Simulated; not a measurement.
## HfN: single-point calculation

System: HfN (2 atoms in the cell).
Method: DFT, PBEsol, plane waves, PAW, no spin polarisation.

The structure derives from an entry of the Crystallography Open Database. Some settings of this run were made unusual or wrong on purpose. Figures and captions count atoms from 1; the log counts them from 0 in places.

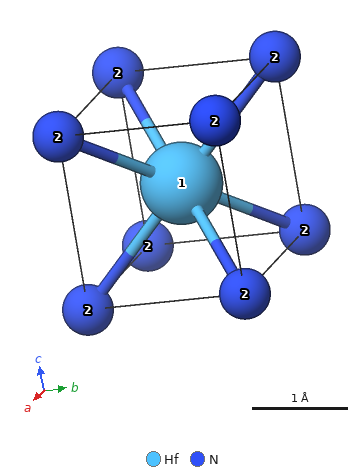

Figure 1. The structure as given in the input (ball-and-stick view of the reduced cell, seen slightly off an axis; atoms are numbered from 1 in the order of the input). An atom can appear more than once, as a periodic image.

## The input
```yaml
crystal:
  lattice:
    - [2.47526294, -4.5e-07, -0.00196381]
    - [-1.23763186, 2.14364126, 0.0]
    - [1.23592468, 0.71356144, 2.13201003]
  atoms:
    - { symbol: Hf, position: [0.0, 0.5, 0.5] }
    - { symbol: "N", position: [0.0, 0.0, 0.0] }
basis:
  ecutwfc: 420
kpoints:
  mp_grid: { grid: [12, 12, 13] }
hamiltonian:
  xc: pbesol
scf:
  occupations: { method: gaussian, width: 0.1 }
  max_iter: 75
output:
  forces: true
  eigenvalues: true
  stress: true
```

Machine: 2 threads of Arm Neoverse V2, 24 GiB of memory available, shared host.

Command:
```bash
dft run input.yaml --threads 2 --pin off --max-ram 5120MiB --backend cpu --events-out ev --progress --plain --runs-dir out
```

## Output
```
Engine: dft, aarch64-unknown-linux-gnu
Pseudopotentials: kind: paw
Pseudopotential: Hf, paw, valence charge 26, recommended cutoff 420 eV (normal), Hf.paw
Pseudopotential: N, paw, valence charge 5, recommended cutoff 420 eV (normal), N.paw
Functional definition: PBEsol
  exchange = pbesol_x
  correlation = pbesol_c
Crystal: 2 atoms, lattice volume = 11.320 Å³
Basis set: ecut = 420 eV, 211 PW (Γ), exchange–correlation on 36×36×36 points (8 copies of the dense FFT grid, shifted against one another)
Bands: 20, of which v1, the nominal top of the filled ones, is band 16 counted from 1 (15 counted from 0)
Symmetry: 4 space group operations
Space group: C2/m (ITA 12), of the structure as read, at distance tolerance 2.2e-5 Å
k-points: 511 of 1872
Non-local potential: Hf, projectors of the file, l = 0: 3, l = 1: 2, l = 2: 2, l = 3: 3
Non-local potential: N, projectors of the file, l = 0: 2, l = 1: 2, l = 2: 1
PAW form: soft (Blöchl's): semilocal exchange-correlation on the pseudo side does not see the compensation charge
PAW frozen core: Hf, regenerated for the run's functional, and the local potential with it (the file was generated under x = pbe(κ = 0.804, μ = 0.2195149727645171), c = pbe(β = 0.06672455060314922))
PAW frozen core: N, regenerated for the run's functional, and the local potential with it (the file was generated under x = pbe(κ = 0.804, μ = 0.2195149727645171), c = pbe(β = 0.06672455060314922))
PAW one-centre angular grid: Hf, 590 points (default); XC on 64 Gauss nodes
PAW one-centre angular grid: N, 110 points (default); XC on 64 Gauss nodes
Initial density: superposition of atomic densities (neutral atoms: chi_scale 0, normalization atom), corrected by the library's trained network
Initial wavefunctions: pseudopotential atomic-orbital guess
Functional: x = pbesol(κ = 0.804, μ = 0.12345679012345678), c = pbesol(β = 0.046)
SCF iter   1: F=—  HF=-15965.677674 eV  |F-HF|=—  |Δ(HF+E_count)|=         —  Δρ=2.58e-1  dr2=6.61e0  ethr=1.77e-3  ⟨swp⟩=5.8  Hψ=54850  notcnv=0
preconditioner: auto → none  [metal: Δε(μ)=0.040 eV  Ē_g=25.662 eV  σ=0.100 eV  W_gap=0.22  n_scr=8 (ndim 8)  ℏωp=59.4 eV  f_vac=0.000  D(μ)=0.37/eV (n_scr^D=0)  sad-step TF]
SCF iter   2: F=—  HF=-15964.503134 eV  |F-HF|=—  |Δ(HF+E_count)|=    1.17e0  Δρ=1.72e-1  dr2=3.01e0  ethr=1.77e-3  ⟨swp⟩=3.6  Hψ=22832  notcnv=0  defer=225
SCF iter   3: F=—  HF=-15963.622154 eV  |F-HF|=—  |Δ(HF+E_count)|=   8.81e-1  Δρ=2.31e-2  dr2=4.61e-2  ethr=1.77e-3  ⟨swp⟩=3.6  Hψ=24539  notcnv=0  defer=228
SCF iter   4: F=—  HF=-15963.501887 eV  |F-HF|=—  |Δ(HF+E_count)|=   1.20e-1  Δρ=1.78e-2  dr2=9.76e-3  ethr=1.49e-4  ⟨swp⟩=2.9  Hψ=26412  notcnv=0  defer=225
SCF iter   5: F=—  HF=-15963.510451 eV  |F-HF|=—  |Δ(HF+E_count)|=   8.56e-3  Δρ=2.75e-3  dr2=3.01e-4  ethr=3.15e-5  ⟨swp⟩=2.1  Hψ=22291  notcnv=0  defer=223
SCF iter   6: F=—  HF=-15963.510553 eV  |F-HF|=—  |Δ(HF+E_count)|=   1.02e-4  Δρ=1.70e-4  dr2=8.62e-7  ethr=9.71e-7  ⟨swp⟩=2.6  Hψ=16281  notcnv=0  defer=223
SCF iter   7: F=—  HF=-15963.510563 eV  |F-HF|=—  |Δ(HF+E_count)|=   9.82e-6  Δρ=1.69e-5  dr2=1.44e-8  ethr=3.23e-10  ⟨swp⟩=12.0  Hψ=77321  notcnv=0
SCF iter   8: F=-15963.510563 eV  HF=-15963.510563 eV  |F-HF|=4.37e-11  |Δ(HF+E_count)|=   1.62e-8  Δρ=1.43e-6  dr2=8.16e-11  ethr=4.64e-11  ⟨swp⟩=4.2  Hψ=51770  notcnv=0
SCF 1 converged in 8 iterations: F = -15963.510563 eV  dr2 = 8.16e-11
  greatest PAW one-centre occupation: 0.997 electrons in one spin orbital (limit 2), on the Hf atom at site 0 (counted from 0), in its partial waves of l = 0
SCF converged after 8 iterations
Free energy (F): -15963.510563 eV
Harris-Foulkes:  -15963.510563 eV  (|F-HF|=4.37e-11)
Internal energy: -15963.509039 eV  (E = F + TS)
E sigma→0 (E₀):  -15963.509801 eV
Entropy (-TS):   -0.001524 eV (-0.762 meV/atom)
Fermi energy:    47.473739 eV
--- Per-component energies (eV) ---
  E_band       = 920.439773
  E_kinetic    = 655.018242
  E_local      = -2553.175186  (includes V_loc(G=0)·N_el)
  E_nonlocal   = -1172.630947
  E_hartree    = 1513.931404
  E_xc         = -385.652070
  E_vxc        = -378.863737  (∫ρ·V_xc dr)
  E_paw        = -6958.663575  (= ΣΔE_a)
  E_vpaw       = 1342.228760  (= ΣTr[D̂ρ^β])
  E_aug_tail   = 0.000107  (compensation charges beyond the density's cutoff)
  E_ewald      = -7063.616205
  E_core_change = 1.279190  (= ΣΔE_core)
  E_smearing   = -0.001524  (= −TS)
  E_closure    = -0.000000  (closes the sum)
  Σ components = -15963.510563   (vs F -15963.510563, Δ=0.00e0)
--- Forces (eV/Å), atoms counted from 1 ---
  atom   1  Hf     0.00000000     0.00000000     0.00000000
  atom   2  N      0.00000000    -0.00000000     0.00000000
  max |Σ_I F_I| component: 3.94e-31 eV/Å
--- Stress (GPa, compression-positive) ---
      847.342666      -3.307226       3.334464
       -3.307226     851.161522       1.925153
        3.334463       1.925153     851.490843
  P = ⅓ Tr σ = 849.9983 GPa (8499.983 kbar)
--- Band table (eV; the first three rows and the last of 511) ---
  k-point 0: bands = ["-15.4041", "17.8802", "18.5589", "18.5748", "27.2116", "35.4029", "35.4989", "35.5010", "36.0322", "36.8605", "36.8617", "36.8922", "44.4156", "45.1811", "45.2221", "45.2367", "46.0738", "46.0838", "50.9228", "50.9648"]
  k-point 1: bands = ["-15.3493", "17.2105", "18.5411", "18.5558", "27.8983", "35.3750", "35.5093", "35.5112", "36.0454", "36.8277", "36.8287", "36.8930", "43.2335", "44.0247", "44.0431", "46.2265", "46.6830", "46.6934", "52.1481", "52.1953"]
  k-point 2: bands = ["-15.1948", "15.6889", "18.4927", "18.5040", "29.4456", "35.2973", "35.5458", "35.5470", "36.0917", "36.7461", "36.7467", "36.8951", "41.7831", "42.2030", "42.2150", "47.3909", "47.7393", "47.7567", "54.8043", "54.8605"]
  k-point 510: bands = ["-14.0868", "10.7383", "17.6083", "17.8543", "33.4316", "33.9172", "35.6542", "36.3173", "36.3321", "36.4134", "36.6357", "36.7275", "36.7453", "36.9991", "39.0614", "52.6783", "56.2726", "56.6732", "57.9604", "66.4645"]
```

## Outcome

| quantity | value |
| --- | --- |
| outcome | converged |
| space group (tolerance 0.01 Å) | R-3m (166) |
| electrons treated | 31 |
| free energy | −15963.5106 eV |
| Fermi energy | 47.474 eV |
| gap on the k-point mesh | none (metallic) |
| pressure | 850.00 GPa |
| largest force (length of the vector) | under 0.001 eV/Å |
| wall time | 4.8 s (CPU time 9.3 s) |
| peak memory | 0.39 GiB |

A setting was made wrong on purpose: a lattice far too small (`crystal.lattice`). The atoms are squeezed together and the pressure is enormous. The run converged all the same; its numbers are those of the faulty input and shouldn't be used.
